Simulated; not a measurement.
# Single-point calculation, with input and output: AlN

The run: single-point calculation of AlN (8 atoms in the cell). Method and program: DFT LDA, scalar-relativistic, plane waves, PAW, PAW set soft_1, no spin polarisation.

The structure derives from a Materials Project entry. Figures and captions count atoms from 1; the log counts them from 0 in places.

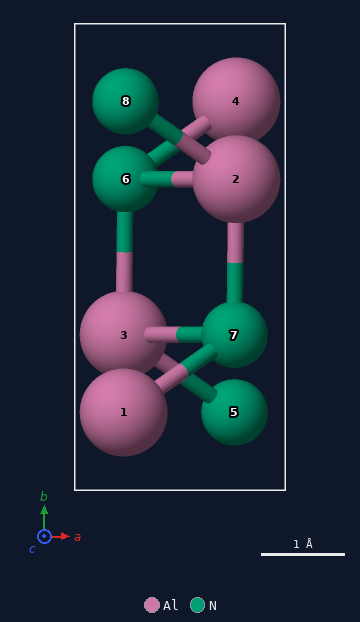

**Figure 1.** The input geometry (ball-and-stick view of the cell of the calculation, set on other vectors, along the c axis; atoms are numbered from 1 in the order of the input). An atom can appear more than once, as a periodic image. Near neighbours in the periodic cell (some may lie outside the picture): Al has 5 N at 1.89 to 2.16 Å; N has 5 Al at 1.89 to 2.16 Å.

## Input file
```yaml
crystal:
  lattice:
    - [-3.2758593877, 0.0, 0.0]
    - [0.0, 0.0, -4.1006874301]
    - [0.0, -5.6739548979, 0.0]
  atoms:
    - { symbol: Al, position: [0.5114168514, 0.2791170693, 0.1666666667] }
    - { symbol: Al, position: [0.9885831486, 0.2208829307, 0.6666666667] }
    - { symbol: Al, position: [1.0114168514, 0.7791170693, 0.3333333333] }
    - { symbol: Al, position: [0.4885831486, 0.7208829307, 0.8333333333] }
    - { symbol: "N", position: [0.5111093292, 0.7522751008, 0.1666666667] }
    - { symbol: "N", position: [0.9888906708, 0.7477248992, 0.6666666667] }
    - { symbol: "N", position: [1.0111093292, 0.2522751008, 0.3333333333] }
    - { symbol: "N", position: [0.4888906708, 0.2477248992, 0.8333333333] }
basis:
  ecutwfc: 520.0
kpoints:
  mp_grid: { grid: [8, 6, 4] }
hamiltonian:
  xc: lda
  pseudopotentials: { kind: paw, paw: { folder: soft_1 } }
scf:
  occupations: { method: gaussian, width: 0.05 }
output:
  forces: true
  stress: true
  eigenvalues: true
  write_density: true
  write_potential: true
  elf: true
  volumetric_format: npy
```

Run on 2 threads of Arm Neoverse N1, 98 GiB of memory available, shared host.

Launched with:
```bash
dft run input.yaml --threads 2 --pin off --max-ram 4096MiB --backend cpu --events-out ev --progress --plain --runs-dir out
```

## The program's output
```
Warning: [file] the record states the generating functional pbe (its physics header spells it `PBE`), which answers neither for hamiltonian.xc's functional nor for the lda family's — results may be inconsistent (PPs are generated against a specific XC)
Warning: [file] the record states the generating functional pbe (its physics header spells it `PBE`), which answers neither for hamiltonian.xc's functional nor for the lda family's — results may be inconsistent (PPs are generated against a specific XC)
Engine: dft, aarch64-unknown-linux-gnu
Pseudopotentials: kind: paw
Pseudopotential: Al, paw, valence charge 3, recommended cutoff 420 eV (normal), [file]
Pseudopotential: N, paw, valence charge 5, recommended cutoff 420 eV (normal), [file]
Functional definition: SPW92
  exchange = slater_x
  correlation = pw_c
Crystal: 8 atoms, lattice volume = 76.220 Å³
Basis set: ecut = 520 eV, 2055 PW (Γ)
Bands: 24, of which v1, the nominal top of the filled ones, is band 16 counted from 1 (15 counted from 0)
Symmetry: 4 space group operations
Space group: P21/c (ITA 14), of the structure as read, at distance tolerance 4.2e-5 Å
k-points: 78 of 192
Non-local potential: Al, projectors of the file, l = 0: 2, l = 1: 2, l = 2: 1
Non-local potential: N, projectors of the file, l = 0: 2, l = 1: 2, l = 2: 1
PAW form: soft (Blöchl's): semilocal exchange-correlation on the pseudo side does not see the compensation charge
PAW frozen core: Al, regenerated for the run's functional, and the local potential with it (the file was generated under x = pbe(κ = 0.804, μ = 0.2195149727645171), c = pbe(β = 0.06672455060314922))
PAW frozen core: N, regenerated for the run's functional, and the local potential with it (the file was generated under x = pbe(κ = 0.804, μ = 0.2195149727645171), c = pbe(β = 0.06672455060314922))
PAW one-centre angular grid: Al, 110 points (default); XC on 64 Gauss nodes
PAW one-centre angular grid: N, 110 points (default); XC on 64 Gauss nodes
Initial density: superposition of atomic densities (chi_scale 0.1, normalization cell, long waves kept (reshape's long-wave potential 0.00 eV rms))
Initial wavefunctions: pseudopotential atomic-orbital guess
Functional: x = slater, c = lda
SCF iter   1: F=—  HF=-3564.504372 eV  |F-HF|=—  |Δ(HF+E_count)|=         —  Δρ=1.39e-1  dr2=1.76e1  ethr=3.10e-3  ⟨swp⟩=7.1  Hψ=9987  notcnv=0  defer=1
preconditioner: auto → none  [insulator: Δε(μ)=5.335 eV  Ē_g=14.935 eV  σ=0.050 eV  W_gap=1.00  n_scr=16 (ndim 8)  ℏωp=24.1 eV  f_vac=0.000  D(μ)=0.00/eV (n_scr^D=0)  ε∞_Penn≈3.6]
SCF iter   2: F=—  HF=-3558.762104 eV  |F-HF|=—  |Δ(HF+E_count)|=    5.74e0  Δρ=3.47e-2  dr2=6.28e-1  ethr=3.10e-3  ⟨swp⟩=3.0  Hψ=4415  notcnv=0  defer=287
SCF iter   3: F=—  HF=-3558.514246 eV  |F-HF|=—  |Δ(HF+E_count)|=   2.48e-1  Δρ=1.32e-2  dr2=7.56e-2  ethr=1.96e-3  ⟨swp⟩=1.0  Hψ=2068  notcnv=0  defer=287
SCF iter   4: F=—  HF=-3558.482529 eV  |F-HF|=—  |Δ(HF+E_count)|=   3.17e-2  Δρ=5.17e-4  dr2=1.26e-4  ethr=2.36e-4  ⟨swp⟩=2.4  Hψ=2213  notcnv=0  defer=287
SCF iter   5: F=—  HF=-3558.482531 eV  |F-HF|=—  |Δ(HF+E_count)|=   1.93e-6  Δρ=6.60e-5  dr2=2.04e-6  ethr=3.95e-7  ⟨swp⟩=2.0  Hψ=2802  notcnv=0  defer=287
SCF iter   6: F=—  HF=-3558.482530 eV  |F-HF|=—  |Δ(HF+E_count)|=   1.18e-6  Δρ=1.47e-5  dr2=8.66e-8  ethr=3.13e-10  ⟨swp⟩=15.6  Hψ=15123  notcnv=0
SCF iter   7: F=-3558.482530 eV  HF=-3558.482530 eV  |F-HF|=1.19e-9  |Δ(HF+E_count)|=   2.61e-8  Δρ=2.10e-6  dr2=2.18e-9  ethr=2.71e-10  ⟨swp⟩=5.0  Hψ=9731  notcnv=0
SCF 1 converged in 7 iterations: F = -3558.482530 eV  dr2 = 2.18e-9
  greatest PAW one-centre occupation: 0.784 electrons in one spin orbital (limit 2), on the N atom at site 7 (counted from 0), in its partial waves of l = 0
```

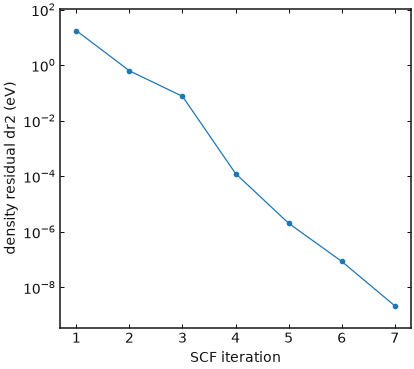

**Figure 2.** Convergence of the self-consistent field: density residual dr2 against the SCF iteration. The residual falls at every step.

```
SCF converged after 7 iterations
Free energy (F): -3558.482530 eV
Harris-Foulkes:  -3558.482530 eV  (|F-HF|=1.19e-9)
Internal energy: -3558.482530 eV  (E = F + TS)
E sigma→0 (E₀):  -3558.482530 eV
Fermi energy:    10.949518 eV
--- Per-component energies (eV) ---
  E_band       = 84.662901
  E_kinetic    = 635.692359
  E_local      = -803.782635  (includes V_loc(G=0)·N_el)
  E_nonlocal   = 184.947577
  E_hartree    = 300.606142
  E_xc         = -395.468329
  E_vxc        = -431.331451  (∫ρ·V_xc dr)
  E_paw        = -2258.285322  (= ΣΔE_a)
  E_vpaw       = -102.075371  (= ΣTr[D̂ρ^β])
  E_aug_tail   = -0.000143  (compensation charges beyond the density's cutoff)
  E_ewald      = -1222.735222
  E_core_change = 0.543042  (= ΣΔE_core)
  E_smearing   = -0.000000  (= −TS)
  E_closure    = -0.000000  (closes the sum)
  Σ components = -3558.482530   (vs F -3558.482530, Δ=0.00e0)
--- Forces (eV/Å), atoms counted from 1 ---
  atom   1  Al     0.10109392    -0.17157055     0.98427228
  atom   2  Al    -0.10109392    -0.17157055    -0.98427228
  atom   3  Al     0.10109392     0.17157055     0.98427228
  atom   4  Al    -0.10109392     0.17157055    -0.98427228
  atom   5  N      0.05734704     0.04735946    -0.03519132
  atom   6  N     -0.05734704     0.04735946     0.03519132
  atom   7  N      0.05734704    -0.04735946    -0.03519132
  atom   8  N     -0.05734704    -0.04735946     0.03519132
  max |Σ_I F_I| component: 1.39e-17 eV/Å
--- Stress (GPa, compression-positive) ---
       -0.933383       0.000000      -0.273253
        0.000000      -0.109268       0.000000
       -0.273253       0.000000       5.422961
  P = ⅓ Tr σ = 1.4601 GPa (14.601 kbar)
--- Band table (eV; the first three rows and the last of 78) ---
  k-point 0: bands = ["-7.7454", "-5.7614", "-4.5309", "-3.7830", "2.1086", "2.6023", "4.3029", "4.5492", "4.8733", "5.6340", "5.7985", "6.3367", "7.5481", "7.5624", "7.7701", "9.1452", "12.7538", "13.0249", "13.7461", "16.3548", "16.6411", "17.3686", "17.4435", "18.4231"]
  k-point 1: bands = ["-7.5589", "-6.2775", "-4.1811", "-3.7833", "2.3017", "2.9401", "3.6969", "4.6845", "5.1578", "5.1682", "5.5468", "6.7670", "7.1157", "7.6491", "7.7790", "8.8404", "13.3343", "13.4807", "14.3838", "16.4922", "16.7522", "16.8962", "17.7993", "18.2445"]
  k-point 2: bands = ["-7.0295", "-7.0295", "-3.8624", "-3.8624", "2.8634", "2.8634", "3.9207", "3.9207", "5.0665", "5.0665", "5.9460", "5.9460", "7.7597", "7.7597", "8.0189", "8.0189", "13.9690", "13.9690", "15.5491", "15.5491", "17.1471", "17.1471", "17.9163", "17.9163"]
  k-point 77: bands = ["-5.0175", "-5.0175", "-4.8949", "-4.8949", "1.6206", "1.6206", "1.8007", "1.8007", "5.7783", "5.7783", "5.9018", "5.9018", "7.2984", "7.2984", "7.4978", "7.4978", "14.0801", "14.0801", "14.5313", "14.5313", "18.3684", "18.3684", "19.2907", "19.2907"]
```

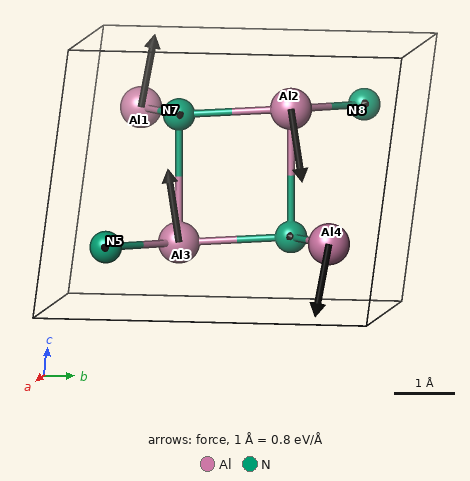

**Figure 3.** Forces on the atoms as black arrows (ball-and-stick view of the cell of the calculation, set on other vectors, seen slightly off an axis; atoms are numbered from 1 in the order of the input). The largest act on all 4 Al atoms (1.00 eV/Å). The geometry is not a stationary point of this energy.

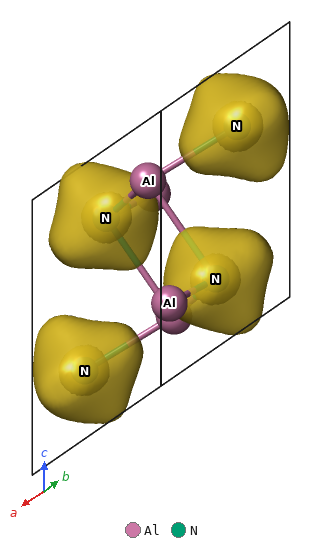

**Figure 4.** Isosurface of the electron localisation function at 0.7 (yellow), seen along [110]. Only the valence region is drawn (cores and ρ < 0.01 e/Å³ removed). Sticks mark near contacts. The outline is the cell set on symmetry axes. Profiles from the grid: Al–N (1.89 Å): the ELF is about 0.85 at the midpoint. Al–N (1.94 Å): the ELF is about 0.80 at the midpoint. In a PAW calculation such maps are meaningful between the atoms, not at the nuclei.

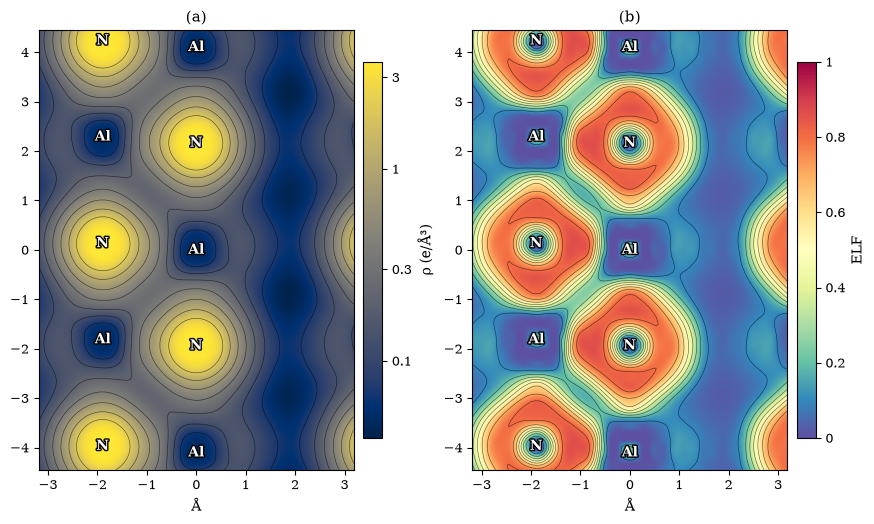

**Figure 5.** (a) valence electron density; (b) ELF on the (101̄) plane of the conventional cell. The section cuts through Al and N sites. Al–N (1.90 Å): the density is about 0.67 e/Å³ at the midpoint; the ELF is about 0.85 at the midpoint. Al–N (1.94 Å): ρ is about 0.62 e/Å³ halfway; the ELF is about 0.80 at the midpoint. Al–N (2.16 Å): ρ is about 0.4 e/Å³ halfway; the ELF is about 0.70 at the midpoint. Away from the nuclei the density in this plane falls to 0.04 e/Å³ at its lowest.

## Results in brief

- outcome: converged
- space group (tolerance 0.01 Å): P2₁/c (14)
- electrons treated: 32
- free energy: −3558.4825 eV
- Fermi energy: 10.950 eV
- gap on the k-point mesh: 3.61 eV
- pressure: 1.46 GPa
- largest force (length of the vector): 1.004 eV/Å
- wall time: 16 s (CPU time 32 s)
- peak memory: 0.42 GiB

Warnings of the run: the PAW datasets were made with another functional.
